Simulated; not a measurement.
# BClGaH5O2Si: a spread of methods and bases

How do the results and run time of BClGaH5O2Si respond when the settings are drawn wide?

The runs use an electronic-structure code, Gaussian basis; the settings change from run to run.

**1. The molecule**

The geometry comes from an earlier relaxation with PBE0-D4 in a triple-zeta def2 set; it is a stationary point, not always the lowest conformer.

SMILES `B[O][Ga]([Cl])[O][SiH3]`, 11 atoms, charge 0, spin multiplicity 1.

Atoms are counted from 1 here; the program's logs count them from 0.

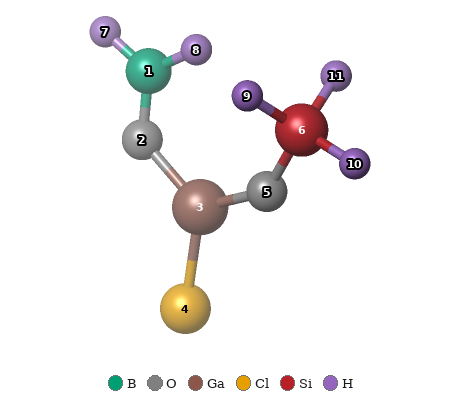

The geometry (boron teal, oxygen grey, gallium brown, chlorine amber, silicon red, hydrogen purple); atoms are numbered from 1 in the order of the file.

**2. wB97X-V/6-31G***

in.yaml

```yaml
crystal:
  periodic: [false, false, false]
  atoms:
    - {symbol: B, position_ang: [-0.321308, -1.921374, 0.943431]}
    - {symbol: O, position_ang: [0.422398, -2.036411, -0.173587]}
    - {symbol: Ga, position_ang: [0.802626, -0.702960, -1.301464]}
    - {symbol: Cl, position_ang: [1.799865, -1.191709, -3.088845]}
    - {symbol: O, position_ang: [0.390027, 0.964694, -0.959380]}
    - {symbol: Si, position_ang: [-0.295449, 1.932775, 0.172805]}
    - {symbol: H, position_ang: [-0.481521, -2.902662, 1.615521]}
    - {symbol: H, position_ang: [-0.813498, -0.864953, 1.258782]}
    - {symbol: H, position_ang: [0.352391, 1.737412, 1.497202]}
    - {symbol: H, position_ang: [-0.106974, 3.339424, -0.262414]}
    - {symbol: H, position_ang: [-1.748558, 1.645774, 0.297938]}
basis:
  gaussian: {orbitals: "6-31G*"}
hamiltonian: {xc: {name: wB97X-V}}
output: {forces: true}
```

Launch:

```bash
> dft run in.yaml --threads 2 --pin off --events-out ev --progress --plain --max-ram 32768MiB --backend cpu
```

The log of the run, shortened:

```text
Functional definition: wB97X-V
  name "wB97X-V"
  cite "Mardirossian & Head-Gordon, Phys. Chem. Chem. Phys. 16, 9904 (2014) doi:10.1039/C3CP54374A"
  cite "Becke, J. Chem. Phys. 107, 8554 (1997) doi:10.1063/1.475007"
  cite "Vydrov & Van Voorhis, J. Chem. Phys. 133, 244103 (2010) doi:10.1063/1.3521275"
[...]
      + integral(e_c_pw_opposite_spin*poly(b97_u_opposite, cos0, cos1)) + vv10(b, c)
1193 factors; integrals over basis functions are off by at most 8.3e-4 eV
338 factors; integrals over basis functions are off by at most 3.3e-6 eV
[...]
mean field -77616.77708326 eV, -2852.3639472687 hartree, gradient 4.5e-5 eV, S^2 0.000000; 0 other end points of the search recorded, 0 dependent functions left out
[...]
reference -77616.77708077 eV, -2852.3639471770 hartree; 44, 44 occupied and 84, 84 virtual orbitals, 1193 factors
Total energy: -77616.77708077 eV, -2852.3639471770 hartree
Atom 0 at    -0.321308    -1.921374     0.943431 Å, force    -0.218619    -0.001349     0.342471 eV/Å
Atom 1 at     0.422398    -2.036411    -0.173587 Å, force     0.248499    -0.139991    -0.331952 eV/Å
Atom 2 at     0.802626    -0.702960    -1.301464 Å, force    -0.032537     0.047130     0.049440 eV/Å
Atom 3 at     1.799865    -1.191709    -3.088845 Å, force     0.047353    -0.031499    -0.085968 eV/Å
Atom 4 at     0.390027     0.964694    -0.959380 Å, force     0.279051    -0.275847    -0.490794 eV/Å
Atom 5 at    -0.295449     1.932775     0.172805 Å, force    -0.233613     0.314880     0.381976 eV/Å
Atom 6 at    -0.481521    -2.902662     1.615521 Å, force    -0.011228    -0.051624     0.037714 eV/Å
Atom 7 at    -0.813498    -0.864953     1.258782 Å, force    -0.032209     0.074332     0.012341 eV/Å
Atom 8 at     0.352391     1.737412     1.497202 Å, force     0.002278     0.017596     0.040453 eV/Å
Atom 9 at    -0.106974     3.339424    -0.262414 Å, force    -0.013167     0.029425     0.022626 eV/Å
Atom 10 at    -1.748558     1.645774     0.297938 Å, force    -0.035809     0.016947     0.021694 eV/Å
Dipole moment:    -0.091169     0.148018     0.124810 e Å
```

Run time: 13 s. Hardware: 2 threads of AMD EPYC 7R13, shared host.

Largest force 0.628 eV/Å, dipole 1.03 D.

**3. r2SCAN50/def2-SVPD**

Options: relativity set to scalar.

in.yaml: that of step 2 with these lines changed.

```diff
@@ -15,4 +15,4 @@
 basis:
-  gaussian: {orbitals: "6-31G*"}
-hamiltonian: {xc: {name: wB97X-V}}
+  gaussian: {orbitals: def2-SVPD}
+hamiltonian: {xc: {name: r2SCAN50}, pseudopotentials: {relativity: scalar}}
 output: {forces: true}
```

Same command.

The log of the run, shortened:

```text
Functional definition: r2SCAN50
  name "r2SCAN50"
  cite "Bursch, Neugebauer, Ehlert & Grimme, J. Chem. Phys. 156, 134105 (2022) doi:10.1063/5.0086040"
  cite "Furness, Kaplan, Ning, Perdew & Sun, J. Phys. Chem. Lett. 11, 8208 (2020) doi:10.1021/acs.jpclett.0c02405"
  cite "Furness, Kaplan, Ning, Perdew & Sun, J. Phys. Chem. Lett. 11, 9248 (2020) doi:10.1021/acs.jpclett.0c03077"
  parent r2scan
[...]
1877 factors; integrals over basis functions are off by at most 9.3e-4 eV
[...]
mean field -78072.39239544 eV, -2869.1075011642 hartree, gradient 3.0e-5 eV, S^2 0.000000; 0 other end points of the search recorded, 0 dependent functions left out
[...]
reference -78072.39240764 eV, -2869.1075016123 hartree; 44, 44 occupied and 151, 151 virtual orbitals, 1877 factors
Total energy: -78072.39240764 eV, -2869.1075016123 hartree
Relativity: scalar
[...]
Atom 1 at     0.422398    -2.036411    -0.173587 Å, force    -0.103735     0.542168    -0.070547 eV/Å
Atom 2 at     0.802626    -0.702960    -1.301464 Å, force    -0.145394     0.082802     0.284847 eV/Å
Atom 3 at     1.799865    -1.191709    -3.088845 Å, force    -0.074734     0.034371     0.136608 eV/Å
Atom 4 at     0.390027     0.964694    -0.959380 Å, force     0.284489    -0.835144    -0.340260 eV/Å
Atom 5 at    -0.295449     1.932775     0.172805 Å, force    -0.229538     0.381112     0.355670 eV/Å
Atom 6 at    -0.481521    -2.902662     1.615521 Å, force    -0.015785     0.023202     0.013426 eV/Å
Atom 7 at    -0.813498    -0.864953     1.258782 Å, force     0.024682    -0.013017    -0.031918 eV/Å
Atom 8 at     0.352391     1.737412     1.497202 Å, force    -0.042058    -0.001912    -0.115630 eV/Å
Atom 9 at    -0.106974     3.339424    -0.262414 Å, force    -0.016461    -0.116572     0.038560 eV/Å
Atom 10 at    -1.748558     1.645774     0.297938 Å, force     0.121826     0.006378    -0.018035 eV/Å
Dipole moment:    -0.077836     0.131575     0.097713 e Å
```

Run time: 14 s. Hardware: 2 threads of AMD EPYC 7R13, shared host; peak memory 0.73 GiB.

Largest force 0.946 eV/Å, dipole 0.87 D.

**4. PBE0-DH/aug-cc-pVDZ**

in.yaml: that of step 3 with these lines changed.

```diff
@@ -15,4 +15,4 @@
 basis:
-  gaussian: {orbitals: def2-SVPD}
-hamiltonian: {xc: {name: r2SCAN50}, pseudopotentials: {relativity: scalar}}
+  gaussian: {orbitals: aug-cc-pVDZ}
+hamiltonian: {xc: {name: PBE0-DH}}
 output: {forces: true}
```

The command is unchanged.

The log of the run, shortened:

```text
Functional definition: PBE0-DH
  name "PBE0-DH"
  cite "Brémond & Adamo, J. Chem. Phys. 135, 024106 (2011) doi:10.1063/1.3604569"
  cite "Perdew, Burke & Ernzerhof, Phys. Rev. Lett. 77, 3865 (1996) doi:10.1103/PhysRevLett.77.3865"
[...]
2039 factors; integrals over basis functions are off by at most 6.4e-4 eV
[...]
mean field -77606.15523983 eV, -2851.9736017223 hartree, gradient 4.9e-6 eV, S^2 0.000000; 0 other end points of the search recorded, 0 dependent functions left out
22 core orbitals not correlated: weight in the atoms' cores, before any rotation towards them, 1.000 or more for the frozen orbitals, at most 0.000 for the correlated occupied ones
reference -77606.15528914 eV, -2851.9736035343 hartree; 22, 22 occupied and 160, 160 virtual orbitals, 2039 factors
second order -27.97411268 eV of doubles, -0.00000000 eV of singles
[...]
Atom 1 at     0.422398    -2.036411    -0.173587 Å, force     0.148500    -0.145911    -0.182182 eV/Å
Atom 2 at     0.802626    -0.702960    -1.301464 Å, force    -0.081139    -0.034133     0.163075 eV/Å
Atom 3 at     1.799865    -1.191709    -3.088845 Å, force     0.093204    -0.048172    -0.165489 eV/Å
Atom 4 at     0.390027     0.964694    -0.959380 Å, force     0.522658    -0.535991    -0.928990 eV/Å
Atom 5 at    -0.295449     1.932775     0.172805 Å, force    -0.515425     0.671379     0.870900 eV/Å
Atom 6 at    -0.481521    -2.902662     1.615521 Å, force    -0.006334    -0.079258     0.039433 eV/Å
Atom 7 at    -0.813498    -0.864953     1.258782 Å, force    -0.027862     0.070910     0.015571 eV/Å
Atom 8 at     0.352391     1.737412     1.497202 Å, force     0.045482    -0.022711     0.077199 eV/Å
Atom 9 at    -0.106974     3.339424    -0.262414 Å, force     0.020733     0.085891    -0.042907 eV/Å
Atom 10 at    -1.748558     1.645774     0.297938 Å, force    -0.087494    -0.032359     0.000382 eV/Å
Dipole moment:    -0.063396     0.129553     0.075279 e Å
```

Run time: 35 s. Hardware: 2 threads of AMD EPYC 7R13, shared host; peak memory 0.86 GiB.

Largest force 1.214 eV/Å, dipole 0.78 D.

**5. B97M-V/aug-pcseg-2**

Set apart from the defaults: the search for lower states set to off.

in.yaml: that of step 4 with these lines changed.

```diff
@@ -15,4 +15,4 @@
 basis:
-  gaussian: {orbitals: aug-cc-pVDZ}
-hamiltonian: {xc: {name: PBE0-DH}}
-output: {forces: true}
+  gaussian: {orbitals: aug-pcseg-2}
+hamiltonian: {xc: {name: B97M-V}}
+scf: {lower_state_search: off}
```

Launch:

```bash
> dft run in.yaml --threads 2 --pin off --events-out ev --progress --plain --max-ram 32768MiB --backend cuda --devices 0, --max-vram 18GiB
```

The log of the run, shortened:

```text
Functional definition: B97M-V
  name "B97M-V"
  cite "Mardirossian & Head-Gordon, J. Chem. Phys. 142, 074111 (2015) doi:10.1063/1.4907719"
  cite "Becke, J. Chem. Phys. 107, 8554 (1997) doi:10.1063/1.475007"
  cite "Vydrov & Van Voorhis, J. Chem. Phys. 133, 244103 (2010) doi:10.1063/1.3521275"
  # Of w^i u^j: cxij and so on, Table III.
[...]
  gx(w, u) = cx00 + cx01*u + cx02*u^2 + (cx10 + cx11*u)*w
  gss(w, u) = css00 + css02*u^2 + css10*w + (css32*w^3 + css42*w^4)*u^2
  gos(w, u) = cos00 + cos01*u + cos03*u^3 + cos10*w + cos32*w^3*u^2
[...]
      + integral(e_c_pw_mod_opposite_spin*gos(b97_w_opposite, b97_u_opposite)) + vv10(b, c)
[...]
1992 factors; their error is unknown
[...]
mean field -77621.97830988 eV, -2852.5550888214 hartree, gradient 5.0e-6 eV, S^2 0.000000; 0 other end points of the search recorded, 0 dependent functions left out
reference -77621.97844290 eV, -2852.5550937099 hartree; 44, 44 occupied and 368, 368 virtual orbitals, 1992 factors
Total energy: -77621.97844290 eV, -2852.5550937099 hartree
Checks for a lower state left out: stability, starts, cluster_reference, orbital_swaps, neighbouring_geometries, increment
```

It took 4.8 s on 1 × H100 (card shared with other runs) with 2 threads of AMD EPYC 7R13, shared host; peak host memory 0.95 GiB.

**6. SPW92/6-31G**

Options: charge -1, multiplicity 2, restricted open-shell orbitals, coordinates scaled by 1.12.

in.yaml

```yaml
crystal:
  periodic: [false, false, false]
  atoms:
    - {symbol: B, position_ang: [-0.359865, -2.151938, 1.056642]}
    - {symbol: O, position_ang: [0.473086, -2.280781, -0.194417]}
    - {symbol: Ga, position_ang: [0.898941, -0.787315, -1.457640]}
    - {symbol: Cl, position_ang: [2.015849, -1.334714, -3.459506]}
    - {symbol: O, position_ang: [0.436830, 1.080457, -1.074506]}
    - {symbol: Si, position_ang: [-0.330903, 2.164708, 0.193542]}
    - {symbol: H, position_ang: [-0.539303, -3.250982, 1.809384]}
    - {symbol: H, position_ang: [-0.911118, -0.968747, 1.409836]}
    - {symbol: H, position_ang: [0.394678, 1.945901, 1.676867]}
    - {symbol: H, position_ang: [-0.119810, 3.740155, -0.293903]}
    - {symbol: H, position_ang: [-1.958385, 1.843267, 0.333691]}
basis:
  gaussian: {orbitals: 6-31G}
total_charge: -1
magnetization: {spin_polarized: false, initial_magnetization: 1}
hamiltonian: {xc: {name: SPW92}}
output: {forces: true}
```

Launch:

```bash
> dft run in.yaml --threads 2 --pin off --events-out ev --progress --plain --max-ram 32768MiB --backend cpu
```

The log of the run, shortened:

```text
Functional definition: SPW92
  name "SPW92"
  cite "Dirac, Proc. Camb. Phil. Soc. 26, 376 (1930) doi:10.1017/S0305004100016108"
  cite "Slater, Phys. Rev. 81, 385 (1951) doi:10.1103/PhysRev.81.385"
  cite "Perdew & Wang, Phys. Rev. B 45, 13244 (1992) doi:10.1103/PhysRevB.45.13244"
[...]
1326 factors; their error is unknown
[...]
mean field -77428.60667589 eV, -2845.4488123443 hartree, gradient 1.9e-5 eV, S^2 0.750000; 3 other end points of the search recorded, 0 dependent functions left out
[...]
reference -77428.60672656 eV, -2845.4488142065 hartree; 45, 44 occupied and 47, 48 virtual orbitals, 1326 factors
Total energy: -77428.60672656 eV, -2845.4488142065 hartree
Atom 0 at    -0.359865    -2.151938     1.056642 Å, force     1.492345    -0.053813    -2.327380 eV/Å
Atom 1 at     0.473086    -2.280781    -0.194417 Å, force    -2.344431     0.881648     3.331490 eV/Å
Atom 2 at     0.898941    -0.787315    -1.457640 Å, force    -0.788804     0.912125     1.247826 eV/Å
Atom 3 at     2.015849    -1.334714    -3.459506 Å, force     0.145663    -0.113354    -0.249762 eV/Å
Atom 4 at     0.436830     1.080457    -1.074506 Å, force    -0.561285     0.039595     1.184508 eV/Å
Atom 5 at    -0.330903     2.164708     0.193542 Å, force     0.580642    -1.041228    -0.900072 eV/Å
Atom 6 at    -0.539303    -3.250982     1.809384 Å, force     0.280762     1.681538    -1.159391 eV/Å
Atom 7 at    -0.911118    -0.968747     1.409836 Å, force     0.835849    -1.807195    -0.516162 eV/Å
Atom 8 at     0.394678     1.945901     1.676867 Å, force    -0.806945     0.382525    -1.266840 eV/Å
Atom 9 at    -0.119810     3.740155    -0.293903 Å, force    -0.300376    -1.363821     0.623612 eV/Å
Atom 10 at    -1.958385     1.843267     0.333691 Å, force     1.466580     0.481980     0.032171 eV/Å
Dipole moment:    -0.218417     0.361019     0.326356 e Å
```

Wall time 3.4 s (2 threads of AMD EPYC 7R13, shared host).

Largest force 4.168 eV/Å.

(Continued in part 2 of 2.)
